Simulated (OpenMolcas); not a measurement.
# Ni²⁺ among point charges: CASSCF levels and susceptibility

How does a field of 6 point charges split the states of Ni²⁺, and what χT follows?

The numbers are computed with OpenMolcas 26.06 (state-averaged CASSCF, spin-orbit coupling by RASSI with atomic mean-field integrals), except any that are marked as measured or tabulated.

1 further run of the same task is left out (it didn't finish).

### Step 1. Starting point

| Item | Value |
| --- | --- |
| Species | Ni²⁺ (nickel, Z = 28, 26 electrons) |
| Basis | ANO-RCC-VDZP [5s4p2d1f], 34 functions |
| Scalar Hamiltonian | DKH2, point nucleus |
| Inactive shells | 1s 2s 2p 3s 3p |
| Active space | 8 electrons in 5 orbitals (3d) |
| Some configurations of this space | 3d⁸ |
| Orbitals | optimised for each spin and parity, averaged over all roots |

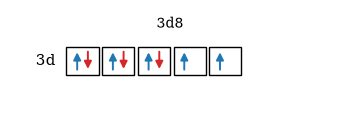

Occupation of the outer shells (arrows by Hund's rule).

The ion sits among 6 point charges of -2 e arranged as a tetragonal octahedron (D4h), 1.72 Å from the ion, with the axial distance 1.892 Å. The active orbitals were held to one l.

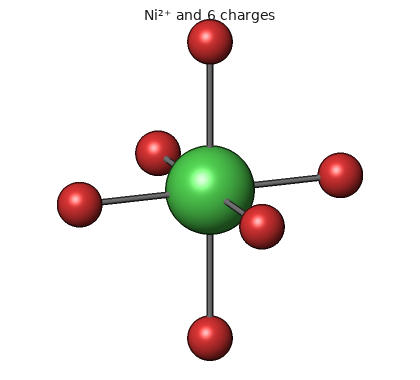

The ion and the point charges (red).

Each step is its own input file, run in one work folder so that later steps find the files of earlier ones. Labels, J, g values, rates, χT and fits are worked out afterwards by a script from the matrices that RASSI stores. The input lists half of the charges; inversion (Group=XYZ) makes the rest.

### Step 2. Basis and integrals

Contents of a.inp:

```
&GATEWAY
Coord
1

Ni 0.0 0.0 0.0
Basis=ANO-RCC-VDZP
Group=XYZ
NoMove
AngMom=0.0 0.0 0.0
AMFI
XField
3 Angstrom 0
1.720000 0.000000 0.000000 -2.000000
0.000000 1.720000 0.000000 -2.000000
0.000000 0.000000 1.892000 -2.000000
&SEWARD
```

Run with:

```bash
$ OMP_NUM_THREADS=1 MOLCAS_MEM=1689 MOLCAS_PROJECT=a pymolcas a.inp > a.log
```

The log of the run:

```text
Basis set label: NI.ANO-RCC...5S4P2D1F.

      Electronic valence basis set:
      ------------------
      Associated Effective Charge  28.000000 au
      Associated Actual Charge     28.000000 au
      Nuclear Model: Point charge

      Shell  nPrim  nBasis  Cartesian Spherical Contaminant
         s      21       5        X
         p      15       4        X
         d      10       2                 X
         f       6       1                 X
                  Relativistic Douglas-Kroll-Hess integrals:
                    - DKH order of Hamiltonian: 2
                    - DKH order of Properties : 0
                  Atomic mean-field integrals
```

### Step 3. CASSCF: triplets of even parity, 10 roots

Contents of a.inp:

```
&RASSCF
FileOrb=start.orb
Symmetry=1
Spin=3
nActEl=8 0 0
Inactive=3 6
Ras2=5 0
CIRoot=10 10 1
SDav=10
CIMx=300
Iter=120 100
PrWF=0.3
OrbListing=Nothing
MaxOrb=0
SupSym
1
10 4 5 6 7 8 11 12 13 14 15
0
>>> COPY $Project.JobIph JOB001
```

Run with:

```bash
$ OMP_NUM_THREADS=1 MOLCAS_MEM=1689 MOLCAS_PROJECT=a pymolcas a.inp > a.log
```

start.orb holds the contracted functions of the basis, ordered by shell, or the orbitals of the step before.

The log of the run, cut to the lines that bear on the results:

```text
[...]
      Number of active orbitals                  5
[...]
      Spin quantum number                      1.0
[...]
      Active orbitals                            5   0
[...]
      Number of CSFs                            10
      Number of root(s) required                10
[...]
      Convergence after 71 iterations
[...]
      Natural orbitals and occupation numbers for root  1
      sym 1:   2.000000   2.000000   1.000000   2.000000   1.000000
      Natural orbitals and occupation numbers for root  2
      sym 1:   2.000000   1.044863   1.044863   1.955137   1.955137
      Natural orbitals and occupation numbers for root  3
      sym 1:   1.955137   2.000000   1.955137   1.044863   1.044863
::    RASSCF root number  1 Total energy:  -1525.40964758
::    RASSCF root number  2 Total energy:  -1525.37919588
::    RASSCF root number  3 Total energy:  -1525.37919588
[...]
::    RASSCF root number  7 Total energy:  -1525.34919856
::    RASSCF root number  8 Total energy:  -1525.28502603
::    RASSCF root number  9 Total energy:  -1525.27277427
::    RASSCF root number 10 Total energy:  -1525.27277427
```

### Step 4. Reference wave functions, singlets of even parity, 15 roots

Contents of a.inp:

```
&RASSCF
FileOrb=start.orb
Symmetry=1
Spin=1
nActEl=8 0 0
Inactive=3 6
Ras2=5 0
CIRoot=15 15 1
SDav=15
CIMx=300
Iter=120 100
PrWF=0.3
OrbListing=Nothing
MaxOrb=0
SupSym
1
10 4 5 6 7 8 11 12 13 14 15
0
>>> COPY $Project.JobIph JOB002
```

Run with:

```bash
$ OMP_NUM_THREADS=1 MOLCAS_MEM=1689 MOLCAS_PROJECT=a pymolcas a.inp > a.log
```

The log of the run, cut to the lines that bear on the results:

```text
[...]
      Number of active orbitals                  5
[...]
      Spin quantum number                      0.0
[...]
      Active orbitals                            5   0
[...]
      Number of CSFs                            15
      Number of root(s) required                15
[...]
      Convergence after  8 iterations
[...]
      Natural orbitals and occupation numbers for root  1
      sym 1:   1.957381   1.949312   1.949312   1.566093   0.577901
      Natural orbitals and occupation numbers for root  2
      sym 1:   2.000000   1.940884   1.940884   1.059116   1.059116
      Natural orbitals and occupation numbers for root  3
      sym 1:   1.169405   1.830595   1.830595   2.000000   1.169405
::    RASSCF root number  1 Total energy:  -1525.32745235
::    RASSCF root number  2 Total energy:  -1525.32091218
::    RASSCF root number  3 Total energy:  -1525.29803371
[...]
::    RASSCF root number 12 Total energy:  -1525.24164184
::    RASSCF root number 13 Total energy:  -1525.23492325
::    RASSCF root number 14 Total energy:  -1525.23212066
::    RASSCF root number 15 Total energy:  -1525.08508500
```

### Step 5. State interaction with spin-orbit coupling

Contents of a.inp:

```
&RASSI
NrOfJobIphs=2 10 15
1 2 3 4 5 6 7 8 9 10
1 2 3 4 5 6 7 8 9 10 11 12 13 14 15
IphNames
JOB001
JOB002
EJob
SpinOrbit
DIPRint=1.0
SOCoupling=1000.0
Subsets=2
Property=9
'ANGMOM' 1 'ANGMOM' 2 'ANGMOM' 3 'MLTPL  1' 1 'MLTPL  1' 2 'MLTPL  1' 3
'AMFI' 1 'AMFI' 2 'AMFI' 3
SOProperty=3
'ANGMOM' 1 'ANGMOM' 2 'ANGMOM' 3
```

Run with:

```bash
$ OMP_NUM_THREADS=1 MOLCAS_MEM=1689 MOLCAS_PROJECT=a pymolcas a.inp > a.log
```

The log of the run:

```text
SPIN-FREE ENERGIES:
  (Shifted by EMIN (a.u.) =      -1525.4096475770)

 SF State       Relative EMIN(au)   Rel lowest level(eV)    D:o, cm**(-1)      L_eff

     1             0.0000000000        0.0000000000              0.0000         3.0
     2             0.0304516941        0.8286328103           6683.3743         3.0
     3             0.0304516941        0.8286328103           6683.3743         3.0
     4             0.0369554688        1.0056095362           8110.7879         3.0
     5             0.0543260635        1.4782874959          11923.1928         2.8
     6             0.0604490124        1.6449014258          13267.0247         3.0
     7             0.0604490124        1.6449014258          13267.0247         3.0
    11             0.0821952288        2.2366461195          18039.7675         2.6
    12             0.0887353991        2.4146132196          19475.1690         2.5
    13             0.1116138652        3.0371679962          24496.4119         2.3
    14             0.1116138652        3.0371679962          24496.4119         2.3
    15             0.1191293120        3.2416737220          26145.8618         2.3
     8             0.1246215463        3.3911250313          27351.2679         1.4
    16             0.1282629074        3.4902115148          28150.4543         4.0
     9             0.1368733039        3.7245123389          30040.2179         1.0
    10             0.1368733039        3.7245123389          30040.2179         1.0
    17             0.1375237541        3.7422119897          30182.9752         3.7
    18             0.1571470656        4.2761895005          34489.7943         3.9
    19             0.1571470656        4.2761895005          34489.7943         3.9
    20             0.1647130894        4.4820714953          36150.3446         3.9
    21             0.1680057334        4.5716689027          36872.9964         3.9
    22             0.1680057334        4.5716689027          36872.9964         3.9
    23             0.1747243306        4.7544912458          38347.5580         3.7
    24             0.1775269173        4.8307535157          38962.6547         3.8
    25             0.3245625772        8.8317976484          71233.2520         0.3
     Dipole printing threshold changed to   1.00000000E+00
Eigenvalues of complex Hamiltonian:
   -----------------------------------
  (Shifted by EMIN (a.u.) =      -1525.4096475770)

 SO State       Relative EMIN(au)   Rel lowest level(eV)    D:o, cm**(-1)     J-value

     1            -0.0006663702        0.0000000000              0.0000         2.9
     2            -0.0006427298        0.0006432869              5.1885         2.7
     3            -0.0006427298        0.0006432869              5.1885         2.7
     4             0.0278255971        0.7753059263           6253.2640         2.3
     5             0.0282840045        0.7877798268           6353.8728         2.1
     6             0.0303794415        0.8447995738           6813.7681         2.5
     7             0.0303794415        0.8447995738           6813.7681         2.5
     8             0.0316322765        0.8788909506           7088.7336         2.5
     9             0.0323892285        0.8994886630           7254.8653         2.2
    10             0.0362718434        1.0051399960           8107.0008         2.8
    11             0.0367557399        1.0183074913           8213.2038         2.7
    12             0.0367557399        1.0183074913           8213.2038         2.7
    13             0.0521528443        1.4372840475          11592.4776         3.4
    14             0.0536309089        1.4775042320          11916.8753         3.1
    15             0.0536309089        1.4775042320          11916.8753         3.1
    16             0.0595368832        1.6382139819          13213.0868         2.6
    17             0.0609484395        1.6766243839          13522.8876         2.0
    18             0.0616036169        1.6944526710          13666.6825         2.2
    19             0.0616036169        1.6944526710          13666.6825         2.2
    20             0.0618531817        1.7012436749          13721.4556         2.3
    21             0.0621464700        1.7092244565          13785.8250         2.0
    22             0.0829846437        2.2762600494          18359.2754         1.9
    23             0.0891125816        2.4430097329          19704.2023         1.7
    24             0.1106237191        3.0283576059          24425.3513         1.9
    25             0.1106237191        3.0283576059          24425.3513         1.9
    26             0.1181000815        3.2317997905          26066.2232         1.4
    27             0.1244001074        3.4032322283          27448.9191         2.0
    28             0.1253791300        3.4298727894          27663.7897         1.7
    29             0.1253791300        3.4298727894          27663.7897         1.7
    30             0.1283548570        3.5108464464          28316.8863         1.6
    31             0.1356019685        3.7080503970          29907.4434         1.0
    32             0.1365796602        3.7346547439          30122.0219         1.1
    33             0.1367798641        3.7401025694          30165.9616         1.8
    34             0.1372962509        3.7541541689          30279.2954         1.2
    35             0.1372962509        3.7541541689          30279.2954         1.2
    36             0.1383678295        3.7833133098          30514.4797         1.0
    37             0.1394490757        3.8127355175          30751.7858         1.5
    38             0.1573230840        4.2991120600          34674.6772         3.4
    39             0.1573230840        4.2991120600          34674.6772         3.4
    40             0.1648225907        4.5031840334          36320.6287         3.6
    41             0.1680945920        4.5922197240          37038.7500         3.3
Weights of the five most important spin-orbit-free states for each spin-orbit state.

 SO State  Total energy (au)           Spin-free states, spin, and weights
 -------------------------------------------------------------------------------------------------------
    1        -0.000666       1 1.0  0.9818    3 1.0  0.0086    2 1.0  0.0086   15 0.0  0.0005    7 1.0  0.0002
    2        -0.000643       1 1.0  0.9832    3 1.0  0.0091    4 1.0  0.0068   14 0.0  0.0004    2 1.0  0.0003
    3        -0.000643       1 1.0  0.9832    2 1.0  0.0091    4 1.0  0.0068   13 0.0  0.0004    3 1.0  0.0003
    4         0.027826       2 1.0  0.4893    3 1.0  0.4893    5 1.0  0.0120    7 1.0  0.0034    6 1.0  0.0034
    5         0.028284       2 1.0  0.4946    3 1.0  0.4946    7 1.0  0.0050    6 1.0  0.0050   16 0.0  0.0006
    6         0.030379       3 1.0  0.9747    5 1.0  0.0102    1 1.0  0.0082    4 1.0  0.0058   14 0.0  0.0004
    7         0.030379       2 1.0  0.9747    5 1.0  0.0102    1 1.0  0.0082    4 1.0  0.0058   13 0.0  0.0004
    8         0.031632       3 1.0  0.4730    2 1.0  0.4730    4 1.0  0.0358    6 1.0  0.0075    7 1.0  0.0075
    9         0.032389       3 1.0  0.4858    2 1.0  0.4858    1 1.0  0.0175    6 1.0  0.0049    7 1.0  0.0049
   10         0.036272       4 1.0  0.9362    3 1.0  0.0216    2 1.0  0.0216    7 1.0  0.0095    6 1.0  0.0095
   11         0.036756       4 1.0  0.9694    7 1.0  0.0084    6 1.0  0.0084    1 1.0  0.0077    3 1.0  0.0025
   12         0.036756       4 1.0  0.9694    6 1.0  0.0084    7 1.0  0.0084    1 1.0  0.0077    2 1.0  0.0025
```

Time for these steps: 9.4 s (1 thread, shared host).

States without spin-orbit coupling:

| state | degeneracy | E (cm-1) | free-ion L (%) |
| --- | --- | --- | --- |
| 3B1 | 1 | 0 | F (100) |
| 3E | 2 | 6683 | F (99) |
| 3B2 | 1 | 8111 | F (100) |
| 3A2 | 1 | 11923 | F (86) |
| 3E | 2 | 13267 | F (99) |
| 1A1 | 1 | 18040 | D (74) |
| 1B1 | 1 | 19475 | D (80) |
| 1E | 2 | 24496 | D (88) |
| 1B2 | 1 | 26146 | D (89) |
| 3A2 | 1 | 27351 | P (86) |
| 1A2 | 1 | 28150 | G (100) |
| 3E | 2 | 30040 | P (98) |
| 1A1 | 1 | 30183 | G (81) |
| 1E | 2 | 34490 | G (92) |
| 1A1 | 1 | 36150 | G (92) |
| 1E | 2 | 36873 | G (96) |
| 1B1 | 1 | 38348 | G (80) |
| 1B2 | 1 | 38963 | G (89) |
| 1A1 | 1 | 71233 | S (97) |

With spin-orbit coupling:

```csv
E (cm-1),Degeneracy,Label,2S+1,g
0.0,1,B2,3,
5.2,2,E,3,0.00 0.00 4.64
6253,1,A1,3,
6354,1,A2,3,
6814,2,E,3,0.00 0.00 2.23
7089,1,B1,3,
7255,1,B2,3,
8107,1,B1,3,
8213,2,E,3,0.00 0.00 3.33
11592,1,A1,3,
11917,2,E,3,0.00 0.00 3.05
13213,1,A2,3,
13523,1,A1,3,
13667,2,E,3,0.00 0.00 0.73
13721,1,B2,3,
13786,1,B1,3,
18359,1,A1,1,
19704,1,B1,1,
24425,2,E,1,0.00 0.00 1.31
26066,1,B2,1,
27449,1,A1,3,
27664,2,E,3,0.00 0.00 3.74
28317,1,A2,1,
29907,1,B1,3,
```

Principal g values are given for doublets only; a zero marks a field direction without first-order Zeeman splitting.

Powder χT (cm³ K/mol): 0.73 at 2 K, 1.21 at 5 K, 1.34 at 10 K, 1.38 at 20 K, 1.39 at 50 K, 1.41 at 100 K, 1.42 at 150 K, 1.44 at 200 K, 1.45 at 250 K, 1.47 at 300 K.

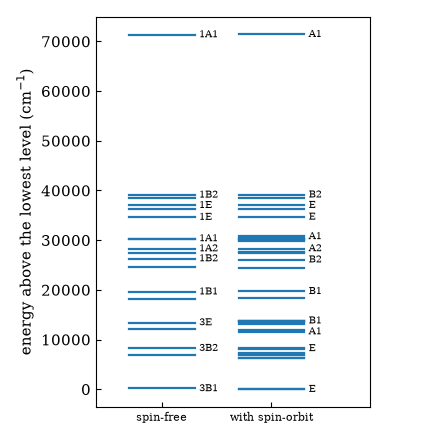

The states in the field without (left) and with (right) spin-orbit coupling.

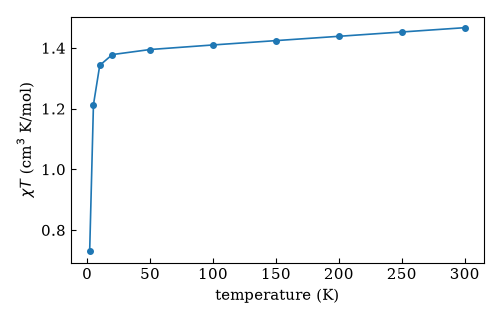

χT against temperature.

Orbitals of the lowest block (energies include the constant potential of the surroundings):

| shell | space | energy (hartree) | mean occupation | ⟨r²⟩ (bohr²) |
| --- | --- | --- | --- | --- |
| 1s | inactive | -305.9436 | 2.000 | 0.00389 |
| 2s | inactive | -35.7938 | 2.000 | 0.0700 |
| 2p | inactive | -30.2579 | 6.000 | 0.0566 |
| 3s | inactive | -2.1963 | 2.000 | 0.633 |
| 3p | inactive | -0.5015 | 6.000 | 0.718 |
| 3d | RAS2 |  | 8.000 | 1.30 |

### Step 6. What came out

| quantity | value |
| --- | --- |
| method | CASSCF |
| spin-free ground state | 3B1, 1-fold in its orbital part |
| first state of the same spin within the active space | 3E at 6680 cm⁻¹ |
| lowest level | 1-fold B2 |
| next level | 5.2 cm⁻¹ |
| χT at 300 K | 1.47 cm³ K/mol |
| effective moment at 300 K | 3.42 μB |

**Reading.** The spin-free ground state (3B1) comes to 100 % from free-ion F terms and keeps the highest spin of the shell. χT at 300 K is 1.47, against 1.00 cm³ K/mol for the spin alone, so orbital moment adds to it. The field of point charges can differ much from that of real complexes. This is an electrostatic model: the charges have no orbitals.

Timing: the OpenMolcas run behind this took 9.4 s of wall time on one thread (processor not recorded).
